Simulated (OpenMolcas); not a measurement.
Run report: AlSiNH$_{6}$O, single-point calculation

System: AlSiNH$_{6}$O, SMILES O[SiH2][NH][AlH2].
Method: PBE0/6-31G*, RKS (OpenMolcas 26.06).

A bond length was changed on purpose from its optimised value.

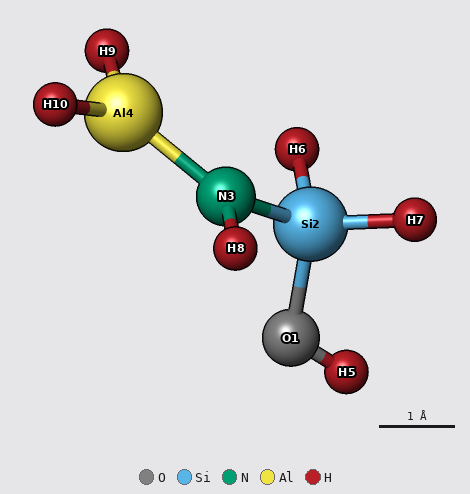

**Figure 1.** The structure (ball-and-stick view, seen at a tilt; atoms are numbered from 1 in the order of the input). Sticks mark near contacts. Bond lengths as drawn: Al–H 1.58 Å, Al–N 1.78 Å, H–N 1.32 Å, H–O 0.96 Å, H–Si 1.49 Å, N–Si 1.71 Å and O–Si 1.65 Å.

**Results in brief**

- outcome: converged
- total energy: −665.114214 hartree
- basis functions: 76
- HOMO: −7.72 eV
- LUMO: −0.74 eV
- dipole moment: 1.60 debye
- hardware: 1 thread of AMD EPYC (Zen 3), 64 GiB of memory available, shared host
- wall time: 21 s
- peak memory: 0.43 GiB

**Input file**
```
&GATEWAY
BasLib = $CurrDir
Coord
10
angstrom
O       -1.957252      -0.470114      -0.905696
Si      -0.716452       0.597586      -0.700796
N        0.553448      -0.158614       0.160404
Al       1.093448       0.128886       1.837104
H       -2.539652      -0.324214      -1.652296
H       -1.140052       1.767486       0.111304
H       -0.282652       1.054986      -2.052396
H        1.159400      -1.127800      -0.493000
H        0.368548       1.254286       2.676004
H        2.285548      -0.760514       2.379504
Basis = 6-31Gs
Group = NoSym
&SEWARD
GridInput
Grid=UltraFine
End of Grid
&SCF
KSDFT = PBE0
Thresholds = 1e-10 1e-07 1e-07 1e-05
PrOrbitals = 1 1
```

Launched with:
```bash
export MOLCAS_MEM=1860
pymolcas test.inp > test.log
```

**Log**
```
--- Start Module: gateway ---

                                              &GATEWAY

                       available to each process: 1.9 GB of memory, 1 thread

 Basis Set     1 Label: O.6-31GS
 Basis set is read from library:.
 basistype.tbl is not found

 Basis Set     2 Label: SI.6-31GS
 Basis set is read from library:.
 basistype.tbl is not found

 Basis Set     3 Label: N.6-31GS
 Basis set is read from library:.
 basistype.tbl is not found

 Basis Set     4 Label: AL.6-31GS
 Basis set is read from library:.
 basistype.tbl is not found

 Basis Set     5 Label: H.6-31GS
 Basis set is read from library:.
 basistype.tbl is not found

++    Symmetry information:
      ---------------------

                    Character Table for C1

                             E
                    a        1  x, y, xy, Rz, z, xz, Ry, yz, Rx, I
--

++    Basis set information:
      ----------------------

      Basis set label: O.6-31GS.........

      Electronic valence basis set:
      ------------------
      Associated Effective Charge   8.000000 au
      Associated Actual Charge      8.000000 au
      Nuclear Model: Point charge

      Shell  nPrim  nBasis  Cartesian Spherical Contaminant
         s      10       3        X
         p       4       2        X
         d       1       1                 X

      Basis set label: SI.6-31GS.........

      Electronic valence basis set:
      ------------------
      Associated Effective Charge  14.000000 au
      Associated Actual Charge     14.000000 au
      Nuclear Model: Point charge

      Shell  nPrim  nBasis  Cartesian Spherical Contaminant
         s      16       4        X
         p      10       3        X
         d       1       1                 X

      Basis set label: N.6-31GS.........

      Electronic valence basis set:
      ------------------
      Associated Effective Charge   7.000000 au
      Associated Actual Charge      7.000000 au
      Nuclear Model: Point charge

      Shell  nPrim  nBasis  Cartesian Spherical Contaminant
         s      10       3        X
         p       4       2        X
         d       1       1                 X

      Basis set label: AL.6-31GS.........

      Electronic valence basis set:
      ------------------
      Associated Effective Charge  13.000000 au
      Associated Actual Charge     13.000000 au
      Nuclear Model: Point charge

      Shell  nPrim  nBasis  Cartesian Spherical Contaminant
         s      16       4        X
         p      10       3        X
         d       1       1                 X

      Basis set label: H.6-31GS.........

      Electronic valence basis set:
      ------------------
      Associated Effective Charge   1.000000 au
      Associated Actual Charge      1.000000 au
      Nuclear Model: Point charge

      Shell  nPrim  nBasis  Cartesian Spherical Contaminant
         s       4       2        X
--

++    Molecular structure info:
      -------------------------

                    ************************************************
                    **** Cartesian Coordinates / bohr, angstrom ****
                    ************************************************

     Center  Label                x              y              z                     x              y              z
        1      O1              -3.698670      -0.888387      -1.711517             -1.957252      -0.470114      -0.905696
        2      SI2             -1.353898       1.129274      -1.324313             -0.716452       0.597586      -0.700796
        3      N3               1.045865      -0.299737       0.303120              0.553448      -0.158614       0.160404
        4      AL4              2.066317       0.243559       3.471623              1.093448       0.128886       1.837104
        5      H5              -4.799247      -0.612676      -3.122387             -2.539652      -0.324214      -1.652296
        6      H6              -2.154386       3.340064       0.210334             -1.140052       1.767486       0.111304
        7      H7              -0.534135       1.993635      -3.878466             -0.282652       1.054986      -2.052396
        8      H8               2.190948      -2.131233      -0.931635              1.159400      -1.127800      -0.493000
        9      H9               0.696455       2.370257       5.056915              0.368548       1.254286       2.676004
       10      H10              4.319060      -1.437163       4.496611              2.285548      -0.760514       2.379504

                    ***************************************
                    *    InterNuclear Distances / bohr    *
                    ***************************************

               1 O1            2 SI2           3 N3            4 AL4           5 H5            6 H6
    1 O1       0.000000
    2 SI2      3.117505        0.000000
    3 N3       5.188052        3.232564        0.000000
    4 AL4      7.834624        5.956791        3.372819        0.000000
    5 H5       1.810480        4.258860        6.782135        9.557724        0.000000
    6 H6       4.894704        2.807760        4.847512        6.167551        5.807450        0.000000
    7 H7       4.797499        2.818303        5.024103        7.990553        5.055263        4.599606
    8 H8       6.069637        4.832291        2.488014        5.004384        7.481192        7.079627
    9 H9       8.703307        6.816454        5.463472        2.985384       10.295708        5.705888
   10 H10     10.155098        8.523626        5.439937        2.991701       11.911021        9.115897

               7 H7            8 H8            9 H9           10 H10
    7 H7       0.000000
    8 H8       5.755383        0.000000
    9 H9       9.027582        7.639349        0.000000
   10 H10     10.269654        5.871664        5.285230        0.000000

                    *******************************************
                    *    InterNuclear Distances / angstrom    *
                    *******************************************

               1 O1            2 SI2           3 N3            4 AL4           5 H5            6 H6
    1 O1       0.000000
    2 SI2      1.649713        0.000000
    3 N3       2.745399        1.710599        0.000000
    4 AL4      4.145904        3.152198        1.784819        0.000000
    5 H5       0.958065        2.253692        3.588951        5.057729        0.000000
    6 H6       2.590166        1.485803        2.565193        3.263728        3.073170        0.000000
    7 H7       2.538727        1.491382        2.658641        4.228418        2.675130        2.434007
    8 H8       3.211914        2.557138        1.316600        2.648206        3.958877        3.746377
    9 H9       4.605592        3.607112        2.891145        1.579797        5.448254        3.019426
   10 H10      5.373846        4.510509        2.878690        1.583140        6.303041        4.823925

               7 H7            8 H8            9 H9           10 H10
    7 H7       0.000000
    8 H8       3.045617        0.000000
    9 H9       4.777190        4.042569        0.000000
   10 H10      5.434467        3.107151        2.796823        0.000000

                    **************************************
                    *    Valence Bond Angles / degree    *
                    **************************************
                          Atom centers                 Phi
                      6 H6       2 SI2      7 H7       109.68
                      9 H9       4 AL4     10 H10      124.32
--

            Nuclear Potential Energy            206.26917957 au

--- Stop Module: gateway /rc=_RC_ALL_IS_WELL_ ---

--- Start Module: seward ---

                                              &SEWARD

                       available to each process: 1.9 GB of memory, 1 thread

               SEWARD will generate:
                  Multipole Moment integrals up to order  2
                  Kinetic Energy integrals
                  Nuclear Attraction integrals (point charge)
                  One-Electron Hamiltonian integrals
                  Velocity integrals
                  Orbital angular momentum around ( -0.2959   0.2561   0.3883 )
                  Velocity quadrupole around ( -0.2959   0.2561   0.3883 )
                  Two-Electron Repulsion integrals

                   Integrals are discarded if absolute value <: 1.00E-14
                   Integral cutoff threshold is set to       <: 1.00E-16

            Nuclear Potential Energy            206.26917957 au

      Basis set specifications :
      Symmetry species         a
      Basis functions           76

--- Stop Module: seward /rc=_RC_ALL_IS_WELL_ ---
--- Module seward spent 2 seconds ---

--- Start Module: scf ---

                                                &SCF

                       available to each process: 1.9 GB of memory, 1 thread

 ###############################################################################
 ###     Minimized-density-differences option turned off!                    ###
 ###############################################################################
++    Input section:
      --------------

      Header of the integral files:

      Cartesian coordinates in angstrom:
      -----------------------------------------------------
      No.  Label        X            Y            Z
      -----------------------------------------------------
       1   O1        -1.95725200  -0.47011400  -0.90569600
       2   SI2       -0.71645200   0.59758600  -0.70079600
       3   N3         0.55344800  -0.15861400   0.16040400
       4   AL4        1.09344800   0.12888600   1.83710400
       5   H5        -2.53965200  -0.32421400  -1.65229600
       6   H6        -1.14005200   1.76748600   0.11130400
       7   H7        -0.28265200   1.05498600  -2.05239600
       8   H8         1.15940000  -1.12780000  -0.49300000
       9   H9         0.36854800   1.25428600   2.67600400
      10   H10        2.28554800  -0.76051400   2.37950400
      -----------------------------------------------------
      Nuclear repulsion energy =  206.26917957
--

++    Orbital specifications:
      -----------------------

      Symmetry species               1
                                     a
      Frozen orbitals                0
      Occupied orbitals             24
      Secondary orbitals            52
      Deleted orbitals               0
      Total number of orbitals      76
      Number of basis functions     76
--

      Molecular charge                           0.000

      Numerical integration parameters
      --------------------------------
      Radial quadrature type:                         MHL
      Size of radial grid:                            99
      Lebedev angular grid:                           41
      Angular grid pruned with the crowding factor:  1.00E+10
                                 and fading factor:  1.00E+01
      Screening threshold for integral computation:   1.00E-11
      Radial quadrature accuracy:                     1.00E-25
      Maximum batch size:                             128
      AO values are stored on disk
      The same grid will be used for all iterations.

      DFT functional specifications
      -----------------------------
      Using Libxc version: 6.2.2
      Please cite the following reference:
      S. Lehtola, C. Steigemann, M. J.T. Oliveira, and M. A.L. Marques.,  SoftwareX 7, 1–5 (2018) doi:10.1016/j.softx.2017.11.002

      * PBEH (PBE0)

++    Optimization specifications:
      ----------------------------

      SCF Algorithm: Conventional
      D(i)-D(i-1) density differences are used
      Number of density matrices in core                 5
      Maximum number of NDDO SCF iterations            400
      Maximum number of HF SCF iterations              400
      Threshold for SCF energy change             1.00E-10
      Threshold for density matrix                1.00E-07
      Threshold for Fock matrix                   1.00E-07
      Threshold for linear dependence             1.00E-09
      Threshold at which DIIS is turned on        1.50E-01
      Maximum depth in the DIIS procedure                5
      Maximum depth in the BFGS Hessian update          30
      Threshold at which QNR/C2DIIS is turned on  7.50E-02
      Threshold for Norm(delta) (QNR/C2DIIS)      1.00E-05
      All orbitals punched on: SCFORB
--

      Input vectors read from INPORB
      Orbital file label: *Guess orbitals

++ Convergence information
                                   PBE0       iterations: Energy and convergence statistics

Iter     Tot. PBE0       One-elec.       Two-elec.     Energy      Max Dij or  Max Fij      DNorm      TNorm      AccCon     Time
         Energy          Energy          Energy        Change      Delta Norm                                                in Sec.
   1  -664.569052450 -1372.084275327   501.246043309   0.00E+00    3.56E-01*   1.05E-01*    8.74E+00   1.67E+02   None         2.
   2  -664.662114028 -1370.705402896   499.774109299  -9.31E-02*   2.41E-01*   8.15E-02*    3.12E+00   1.66E+02   EDIIS        1.
   3  -664.995303435 -1378.560822503   507.296339499  -3.33E-01*   1.89E-01*   3.85E-02*    1.22E+00   1.68E+02   EDIIS        1.
   4  -665.057003162 -1371.316150129   499.989967398  -6.17E-02*   6.09E-02*   3.07E-02*    8.21E-01   1.67E+02   EDIIS        1.
   5  -665.107921101 -1375.157938455   503.780837786  -5.09E-02*   2.00E-02*   9.09E-03*    2.95E-01   1.67E+02   c2DIIS       1.
   6  -665.111696834 -1374.737635451   503.356759049  -3.78E-03*   6.28E-02*   1.43E-02*    1.86E-01   1.67E+02   QNRc2DIIS    1.
   7  -665.108270762 -1374.102611840   502.725161510   3.43E-03*   3.86E-02*   2.21E-02*    2.73E-01   1.67E+02   QNRc2DIIS    1.
   8  -665.114203479 -1374.472619074   503.089236028  -5.93E-03*   1.93E-03*   7.45E-04*    1.70E-01   1.67E+02   QNRc2DIIS    1.
   9  -665.114213168 -1374.496875280   503.113482544  -9.69E-06*   5.39E-04*   1.25E-04*    6.97E-03   1.67E+02   QNRc2DIIS    1.
  10  -665.114213961 -1374.487624852   503.104231323  -7.94E-07*   1.22E-04*   5.27E-05*    3.08E-03   1.67E+02   QNRc2DIIS    1.
  11  -665.114214030 -1374.487946342   503.104552745  -6.83E-08*   2.18E-04*   3.39E-05*    7.86E-04   1.67E+02   QNRc2DIIS    1.
  12  -665.114214080 -1374.487177273   503.103783625  -5.04E-08*   7.90E-06    1.63E-06*    1.46E-03   1.67E+02   QNRc2DIIS    1.
  13  -665.114214080 -1374.487319528   503.103925880  -1.09E-10*   1.54E-06    2.92E-07*    3.91E-05   1.67E+02   QNRc2DIIS    1.
  14  -665.114214080 -1374.487309713   503.103916065  -3.41E-12    4.06E-07    6.61E-08     7.21E-06   1.67E+02   QNRc2DIIS    1.

       Convergence after  14 Iterations
--

 *****************************************************************************************************************************
 *                                             SCF/KS-DFT Program, Final results                                             *
 *                                                       Final Results                                                       *
 *****************************************************************************************************************************

::    Total KS-DFT energy                            -665.1142140801
      One-electron energy                           -1374.4873097126
      Two-electron energy                             503.1039160646
      Nuclear repulsion energy                        206.2691795679
      Kinetic energy (interpolated)                   663.0163988771
      Virial theorem                                    1.0031640472
      Total spin, S(S+1)                                0.0000000000
      Total spin, S                                     0.0000000000
      Max non-diagonal density matrix element           0.0000002887
      Max non-diagonal Fock matrix element              0.0000000109

      All orbitals with orbital energies smaller than  E(LUMO)+0.5 are printed

++    Molecular orbitals:
      -------------------

      Title: RKS-DFT orbitals

      Molecular orbitals for symmetry species 1: a

          Orbital            1         2         3         4         5         6         7         8         9        10
          Energy          -66.2647  -56.1445  -19.2097  -14.3927   -5.3429   -4.1744   -3.6774   -3.6766   -3.6756   -2.7078
          Occ. No.          2.0000    2.0000    2.0000    2.0000    2.0000    2.0000    2.0000    2.0000    2.0000    2.0000

          Orbital           11        12        13        14        15        16        17        18        19        20
          Energy           -2.7016   -2.7004   -1.0232   -0.8166   -0.5638   -0.4816   -0.4479   -0.4163   -0.3753   -0.3590
          Occ. No.          2.0000    2.0000    2.0000    2.0000    2.0000    2.0000    2.0000    2.0000    2.0000    2.0000

          Orbital           21        22        23        24        25        26        27        28        29        30
          Energy           -0.3356   -0.3107   -0.3062   -0.2839   -0.0273   -0.0038    0.0524    0.0654    0.0716    0.0982
          Occ. No.          2.0000    2.0000    2.0000    2.0000    0.0000    0.0000    0.0000    0.0000    0.0000    0.0000

          Orbital           31        32        33        34        35        36        37        38        39        40
          Energy            0.1209    0.1335    0.1413    0.1599    0.1850    0.2200    0.2235    0.2573    0.2902    0.3209
          Occ. No.          0.0000    0.0000    0.0000    0.0000    0.0000    0.0000    0.0000    0.0000    0.0000    0.0000

          Orbital           41        42
          Energy            0.3704    0.4273
          Occ. No.          0.0000    0.0000

--

++    Molecular charges:
      ------------------

      Mulliken charges per centre and basis function type
      ---------------------------------------------------

                O1      SI2     N3      AL4     H5      H6      H7      H8      H9      H10
      1s       3.8417  5.0154  3.6427  4.9995  0.5609  1.1110  1.1198  0.7024  1.0910  1.1050
      2px      1.5403  2.5404  1.4216  2.4755  0.0000  0.0000  0.0000  0.0000  0.0000  0.0000
      2pz      1.6002  2.7279  1.3537  2.4227  0.0000  0.0000  0.0000  0.0000  0.0000  0.0000
      2py      1.7343  2.6221  1.3793  2.4738  0.0000  0.0000  0.0000  0.0000  0.0000  0.0000
      3d2+     0.0023  0.0655  0.0010  0.0080  0.0000  0.0000  0.0000  0.0000  0.0000  0.0000
      3d1+     0.0061  0.0549  0.0019  0.0434  0.0000  0.0000  0.0000  0.0000  0.0000  0.0000
      3d0      0.0036  0.0514  0.0010  0.0508  0.0000  0.0000  0.0000  0.0000  0.0000  0.0000
      3d1-     0.0031  0.0691  0.0022  0.0441  0.0000  0.0000  0.0000  0.0000  0.0000  0.0000
      3d2-     0.0034  0.0763  0.0019  0.0285  0.0000  0.0000  0.0000  0.0000  0.0000  0.0000
      Total    8.7350 13.2230  7.8054 12.5464  0.5609  1.1110  1.1198  0.7024  1.0910  1.1050

      N-E     -0.7350  0.7770 -0.8054  0.4536  0.4391 -0.1110 -0.1198  0.2976 -0.0910 -0.1050

      Total electronic charge=   48.000000

      Total            charge=   -0.000000
--

++    Molecular properties:
      ---------------------

      Charge (e):
                      =   -0.0000
      Dipole Moment (debye):
      Origin of the operator (angstrom)=   -0.1566    0.1355    0.2055
                   X=  4.4614E-02               Y= -2.0543E-01               Z= -1.5839E+00           Total=  1.5978E+00
      Quadrupole Moment (debye*angstrom):
      Origin of the operator (angstrom)=   -0.1566    0.1355    0.2055
                  XX= -3.7495E+01              XY= -5.2364E-01              XZ=  2.1228E+00              YY= -4.0329E+01
                  YZ=  2.3241E-01              ZZ= -3.7868E+01
      In traceless form (debye*angstrom)
                  XX=  1.6038E+00              XY= -7.8545E-01              XZ=  3.1843E+00              YY= -2.6479E+00
                  YZ=  3.4862E-01              ZZ=  1.0441E+00
--

--- Stop Module: scf /rc=_RC_ALL_IS_WELL_ ---
--- Module scf spent 18 seconds ---

.##################.
.# Happy landing! #.
.##################.

    Timing: Wall=20.95 User=17.42 System=3.48
```

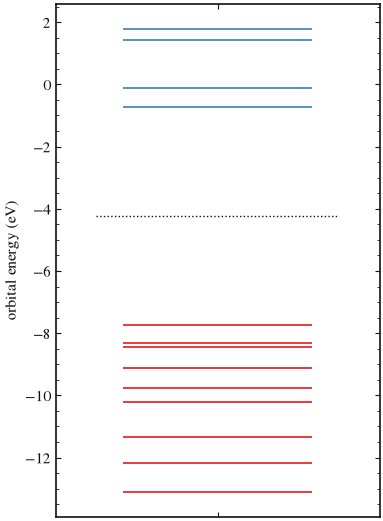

**Figure 2.** Orbital energies near the frontier; the dotted line parts filled from empty levels, and levels within 0.02 eV of each other stand side by side. Highest filled −7.72 eV, lowest empty −0.74 eV, 6.98 eV apart.
